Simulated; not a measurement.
System: TiB4RuN, space group P3m1, 7 atoms in the cell.

Space group P3m1 (No. 156). a = 3.040 Å, b = 3.040 Å, c = 8.473 Å, α = 90.00°, β = 90.00°, γ = 120.00°
```tsv
atom	site	symmetry	x	y	z
Ti	1c	3m.	0.6667	0.3333	0.5301
B	1b	3m.	0.3333	0.6667	0.3349
B	1a	3m.	0.0000	0.0000	0.7022
B	1a	3m.	0.0000	0.0000	0.3472
B	1b	3m.	0.3333	0.6667	0.7010
Ru	1a	3m.	0.0000	0.0000	0.0953
N	1c	3m.	0.6667	0.3333	0.0154
```

Level of theory: DFT PBE+D3(BJ), scalar-relativistic, plane waves, PAW, no spin polarisation, 12×12×6 k mesh.

What does the calculation give for the electronic structure? The path is Γ–M–K–Γ–A–L–H–A|L–M|H–K.

A metal: 3 bands cross the Fermi level along this path. At H the nearest levels lie 0.07 eV below and 0.16 eV above the Fermi level. The density of states at the Fermi level isn't well fixed here: it changes fast, and within 0.3 eV it runs from 1.1 to 4 per eV and cell. Over the range shown, the centre of the Ru 4d weight lies 1.7 eV below the Fermi level, and about 65 % of the shell is filled.

The structure is an invented one, so it need not be a known or stable phase. The electron count is odd and the run has no spin polarisation, so a magnetic state may lie lower.

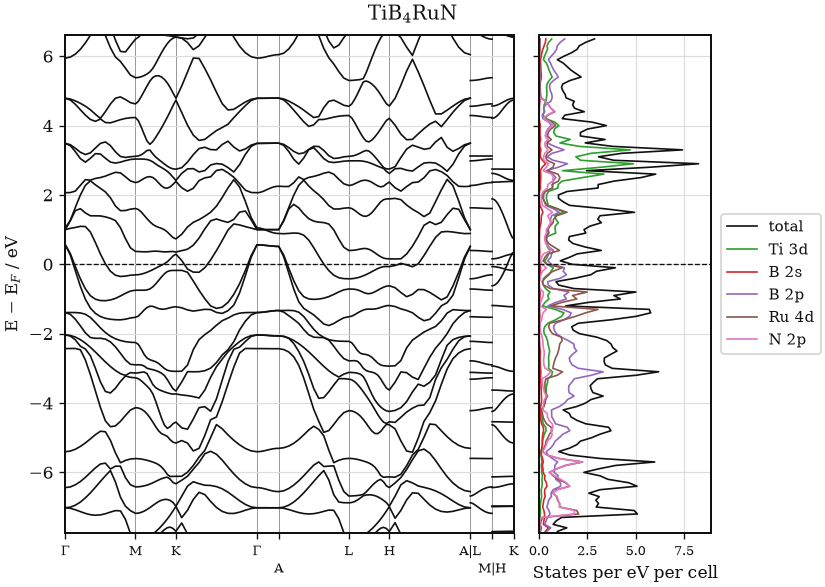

Band structure and density of states. Energies are counted from the Fermi level. The partial curves are projected on Löwdin-orthogonalised atomic shells.

Time and hardware: the PBE+D3(BJ) single point behind this (7 atoms in its input) took 2.8 min of wall time on one thread of Intel Xeon at 2.7 GHz, with a peak memory of 0.63 GiB. The command was `dft run input.yaml --threads 1 --pin off --max-ram 2560MiB --backend cpu --events-out ev --progress --plain --runs-dir out`. The host was shared, so the time is rough. The program was a development build.
